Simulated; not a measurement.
# AlAsFH3 (SMILES [F][AlH][AsH2]): single points off equilibrium

The atoms stand at a structure displaced at random from a GFN2-xTB minimum. How far do the functionals agree with CCSD(T) there?

The runs use an electronic-structure code, Gaussian basis; single points in def2-TZVPP.

Correlated methods freeze the cores. Filled d shells of the heavier atoms are correlated.

### 1 Where the work starts

SMILES `[F][AlH][AsH2]`, 6 atoms, charge 0, spin multiplicity 1.

Atoms are counted from 1 here; the program's logs count them from 0.

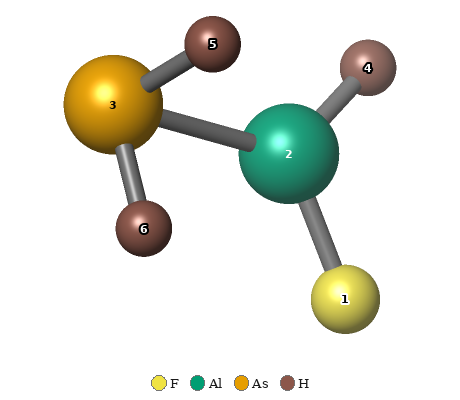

Start geometry, drawn with fluorine yellow, aluminium teal, arsenic amber, hydrogen brown; atoms are numbered from 1 in the order of the file.

As a file:

```
F    -0.39330   -1.66810    1.19700
Al   -0.47670   -0.76920   -0.19790
As   -0.09270    1.60260   -0.14060
H    -0.77340   -1.70030   -1.38820
H     1.27290    1.25380   -0.74770
H     0.47500    1.30570    1.20610
```

### 2 CCSD(T)/def2-TZVPP

run/in.yaml reads:

```yaml
crystal:
  periodic: [false, false, false]
  atoms:
    - {symbol: F, position_ang: [-0.393300, -1.668100, 1.197000]}
    - {symbol: Al, position_ang: [-0.476700, -0.769200, -0.197900]}
    - {symbol: As, position_ang: [-0.092700, 1.602600, -0.140600]}
    - {symbol: H, position_ang: [-0.773400, -1.700300, -1.388200]}
    - {symbol: H, position_ang: [1.272900, 1.253800, -0.747700]}
    - {symbol: H, position_ang: [0.475000, 1.305700, 1.206100]}
basis:
  gaussian: {orbitals: def2-TZVPP}
correlation: {method: ccsd_t}
output: {forces: true}
```

The command line of these runs was not kept.

The program printed, cut to the lines that bear on the results:

```text
Functional definition: HF
  name "HF"
  cite "Fock, Z. Phys. 61, 126 (1930) doi:10.1007/BF01340294"
  parent pbe
[...]
1004 factors; integrals over basis functions are off by at most 1.1e-3 eV
[...]
mean field -70135.61525568 eV, -2577.4363210189 hartree, gradient 1.8e-6 eV, S^2 0.000000; 0 other end points of the search recorded, 0 dependent functions left out
15 core orbitals not correlated: weight in the atoms' cores, before any rotation towards them, 1.000 or more for the frozen orbitals, at most 0.000 for the correlated occupied ones
reference -70135.61525568 eV, -2577.4363210189 hartree; 14, 14 occupied and 134, 134 virtual orbitals, 1004 factors
second order -16.50005820 eV of doubles, -0.00000000 eV of singles
cycle   1  -16.52130019 eV  change   -2.1e-2 eV  update   9.5e-2
[...]
cycle  11  -17.03960183 eV  change    5.7e-6 eV  update   4.6e-6
perturbative correction -0.55160030 eV, -0.0202709372 hartree
[...]
working
Total energy: -70153.20645782 eV, -2578.0827857737 hartree
Atom 0 at    -0.393300    -1.668100     1.197000 Å, force    -0.007689     0.287733     0.022417 eV/Å
Atom 1 at    -0.476700    -0.769200    -0.197900 Å, force     0.051990    -0.362286     0.439261 eV/Å
Atom 2 at    -0.092700     1.602600    -0.140600 Å, force     0.087986     0.018078    -0.419774 eV/Å
Atom 3 at    -0.773400    -1.700300    -1.388200 Å, force    -0.102305    -0.091756    -0.556886 eV/Å
Atom 4 at     1.272900     1.253800    -0.747700 Å, force    -0.173891     0.073238    -0.103103 eV/Å
Atom 5 at     0.475000     1.305700     1.206100 Å, force     0.143910     0.074993     0.618085 eV/Å
Dipole moment:     0.017230     0.213952    -0.197823 e Å
```

Run time: 2 min. Hardware: 4 threads, shared host; peak memory 2.2 GiB.

### 3 PBE0-D4/def2-TZVPP

run/in.yaml: that of step 2 with these lines changed.

```diff
@@ -11,3 +11,3 @@
   gaussian: {orbitals: def2-TZVPP}
-correlation: {method: ccsd_t}
-output: {forces: true}
+hamiltonian: {xc: pbe0, dispersion: d4}
+output: {forces: true, orbitals: {seedname: orbitals}}
```

The program printed, cut to the lines that bear on the results:

```text
Functional definition: PBE0
  name "PBE0"
  cite "Adamo & Barone, J. Chem. Phys. 110, 6158 (1999) doi:10.1063/1.478522"
  cite "Perdew, Burke & Ernzerhof, Phys. Rev. Lett. 77, 3865 (1996) doi:10.1103/PhysRevLett.77.3865"
[... 1 set-up line as earlier in the session ...]
[...]
1056 factors; their error is unknown
[...]
mean field -70194.41764692 eV, -2579.5972690391 hartree, gradient 2.4e-5 eV, S^2 0.000000; 0 other end points of the search recorded, 0 dependent functions left out
[...]
reference -70194.41767663 eV, -2579.5972701308 hartree; 29, 29 occupied and 134, 134 virtual orbitals, 1056 factors
Total energy: -70194.50536352 eV, -2579.6004925646 hartree
Atom 0 at    -0.393300    -1.668100     1.197000 Å, force    -0.009347     0.308186    -0.023073 eV/Å
Atom 1 at    -0.476700    -0.769200    -0.197900 Å, force     0.077374    -0.315645     0.513872 eV/Å
Atom 2 at    -0.092700     1.602600    -0.140600 Å, force    -0.018063     0.077348    -0.470656 eV/Å
Atom 3 at    -0.773400    -1.700300    -1.388200 Å, force    -0.114665    -0.152639    -0.592805 eV/Å
Atom 4 at     1.272900     1.253800    -0.747700 Å, force    -0.117712     0.041657    -0.119054 eV/Å
Atom 5 at     0.475000     1.305700     1.206100 Å, force     0.182414     0.041093     0.691718 eV/Å
Dipole moment:     0.022184     0.230305    -0.205031 e Å
```

It took 1.6 s on 4 threads, shared host; peak memory 0.36 GiB.

### 4 wB97M-V/def2-TZVPP

run/in.yaml: that of step 3 with these lines changed.

```diff
@@ -11,3 +11,3 @@
   gaussian: {orbitals: def2-TZVPP}
-hamiltonian: {xc: pbe0, dispersion: d4}
-output: {forces: true, orbitals: {seedname: orbitals}}
+hamiltonian: {xc: {name: wB97M-V}}
+output: {forces: true}
```

The log in run was not kept; the run's report gives a total energy of -70202.870410 eV.

Run time: 5.5 s. Hardware: 4 threads, shared host; peak memory 0.46 GiB.

### 5 r2SCAN-D4/def2-TZVPP

run/in.yaml: that of step 4 with these lines changed.

```diff
@@ -11,3 +11,3 @@
   gaussian: {orbitals: def2-TZVPP}
-hamiltonian: {xc: {name: wB97M-V}}
+hamiltonian: {xc: r2scan, dispersion: d4}
 output: {forces: true}
```

The program printed, cut to the lines that bear on the results:

```text
Functional definition: r2SCAN
  name "r2SCAN"
  cite "Furness, Kaplan, Ning, Perdew & Sun, J. Phys. Chem. Lett. 11, 8208 (2020) doi:10.1021/acs.jpclett.0c02405"
  cite "Furness, Kaplan, Ning, Perdew & Sun, J. Phys. Chem. Lett. 11, 9248 (2020) doi:10.1021/acs.jpclett.0c03077"
  parent r2scan
[...]
975 factors; their error is unknown
[...]
mean field -70205.51515987 eV, -2580.0050951179 hartree, gradient 1.4e-5 eV, S^2 0.000000; 0 other end points of the search recorded, 0 dependent functions left out
[...]
reference -70205.51517145 eV, -2580.0050955433 hartree; 29, 29 occupied and 134, 134 virtual orbitals, 975 factors
Total energy: -70205.53817588 eV, -2580.0059409408 hartree
Atom 0 at    -0.393300    -1.668100     1.197000 Å, force    -0.009665     0.290253     0.009798 eV/Å
Atom 1 at    -0.476700    -0.769200    -0.197900 Å, force     0.088309    -0.297764     0.471873 eV/Å
Atom 2 at    -0.092700     1.602600    -0.140600 Å, force     0.006125     0.070372    -0.453999 eV/Å
Atom 3 at    -0.773400    -1.700300    -1.388200 Å, force    -0.112914    -0.137362    -0.578212 eV/Å
Atom 4 at     1.272900     1.253800    -0.747700 Å, force    -0.144427     0.039298    -0.099033 eV/Å
Atom 5 at     0.475000     1.305700     1.206100 Å, force     0.172573     0.035204     0.649575 eV/Å
Dipole moment:     0.024276     0.214111    -0.190253 e Å
```

Run time: 2.4 s. Hardware: 4 threads, shared host; peak memory 0.21 GiB.

### 6 PBE-D4/def2-TZVPP

run/in.yaml: that of step 5 with these lines changed.

```diff
@@ -11,3 +11,3 @@
   gaussian: {orbitals: def2-TZVPP}
-hamiltonian: {xc: r2scan, dispersion: d4}
+hamiltonian: {xc: pbe, dispersion: d4}
 output: {forces: true}
```

The log in run was not kept; the run's report gives a total energy of -70192.081842 eV.

It took 1.2 s on 4 threads, shared host; peak memory 0.18 GiB.

### 7 B97M-V/def2-TZVPP

run/in.yaml: that of step 6 with these lines changed.

```diff
@@ -11,3 +11,3 @@
   gaussian: {orbitals: def2-TZVPP}
-hamiltonian: {xc: pbe, dispersion: d4}
+hamiltonian: {xc: {name: B97M-V}}
 output: {forces: true}
```

The log in run was not kept; the run's report gives a total energy of -70193.861835 eV.

Wall time 4.6 s (4 threads, shared host); peak memory 0.25 GiB.

### 8 CAM-B3LYP-D4/def2-TZVPP

run/in.yaml: that of step 7 with these lines changed.

```diff
@@ -11,3 +11,3 @@
   gaussian: {orbitals: def2-TZVPP}
-hamiltonian: {xc: {name: B97M-V}}
+hamiltonian: {xc: {name: CAM-B3LYP}, dispersion: d4}
 output: {forces: true}
```

The log in run was not kept; the run's report gives a total energy of -70210.573626 eV.

Run time: 2.2 s. Hardware: 4 threads, shared host; peak memory 0.4 GiB.

### 9 Side by side

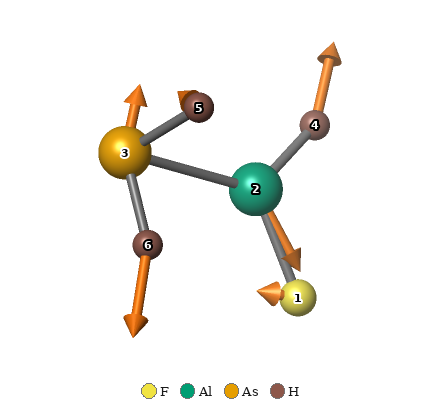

Forces at CCSD(T); the longest arrow is 0.64 eV/Å.

| method | RMS force component (eV/Å) | RMS error against CCSD(T) (eV/Å) | angle to CCSD(T) forces (°) | dipole (D) |
| --- | --- | --- | --- | --- |
| CCSD(T) | 0.277 | reference | reference | 1.40 |
| PBE0-D4 | 0.300 | 0.050 | 8.9 | 1.48 |
| wB97M-V | 0.245 | 0.052 | 9.1 | 1.45 |
| r2SCAN-D4 | 0.285 | 0.038 | 7.5 | 1.38 |
| PBE-D4 | 0.350 | 0.219 | 38.7 | 1.46 |
| B97M-V | 0.317 | 0.084 | 14.4 | 1.52 |
| CAM-B3LYP-D4 | 0.272 | 0.051 | 10.6 | 1.49 |

Energy less the free neutral atoms in their ground states at the same level (atoms from separate runs):

Differences are taken before rounding.

| method | rung | energy less atoms (kJ/mol) | from CCSD(T) (kJ/mol) |
| --- | --- | --- | --- |
| PBE-D4 | GGA | -1695.0 | -41.0 |
| r2SCAN-D4 | meta-GGA | -1702.7 | -48.8 |
| B97M-V | meta-GGA | -1722.4 | -68.4 |
| PBE0-D4 | hybrid | -1662.5 | -8.5 |
| CAM-B3LYP-D4 | range-separated hybrid | -1705.0 | -51.0 |
| wB97M-V | range-separated hybrid | -1695.5 | -41.6 |
| Hartree-Fock | wavefunction | -1198.6 | +455.3 |
| MP2 | wavefunction | -1664.0 | -10.0 |
| CCSD | wavefunction | -1629.4 | +24.6 |
| CCSD(T) | wavefunction | -1653.9 | 0 |

What each level took, beside its miss in the forces (shared host):

| method | time | RMS force error (eV/Å) |
| --- | --- | --- |
| CCSD(T) | 2 min | 0 |
| PBE0-D4 | 1.6 s | 0.050 |
| wB97M-V | 5.5 s | 0.052 |
| r2SCAN-D4 | 2.4 s | 0.038 |
| PBE-D4 | 1.2 s | 0.219 |
| B97M-V | 4.6 s | 0.084 |
| CAM-B3LYP-D4 | 2.2 s | 0.051 |

### 10 Summary of results

| quantity | value |
| --- | --- |
| energy less free atoms, CCSD(T)/def2-TZVPP | -1653.9 kJ/mol |
| RMS force component | 0.245 to 0.350 eV/Å over the methods |
| RMS force error | PBE0-D4 0.050, wB97M-V 0.052, r2SCAN-D4 0.038, PBE-D4 0.219, B97M-V 0.084, CAM-B3LYP-D4 0.051 eV/Å |
| HOMO and LUMO, PBE0-D4 | -7.68 and -1.25 eV |
| T1 diagnostic | 0.012 |

In words: Against CCSD(T) the functionals' energies less atoms differ by -68.4 to -8.5 kJ/mol, PBE-D4 by -41.0 kJ/mol. A larger basis would deepen the CCSD(T) value, while the functionals are nearly converged already, so the order here is not reliable. On forces the order runs from r2SCAN-D4 to PBE-D4. Frozen-core CCSD(T) forces in triple zeta carry basis errors of their own, and this is one geometry, so small gaps rank nothing.
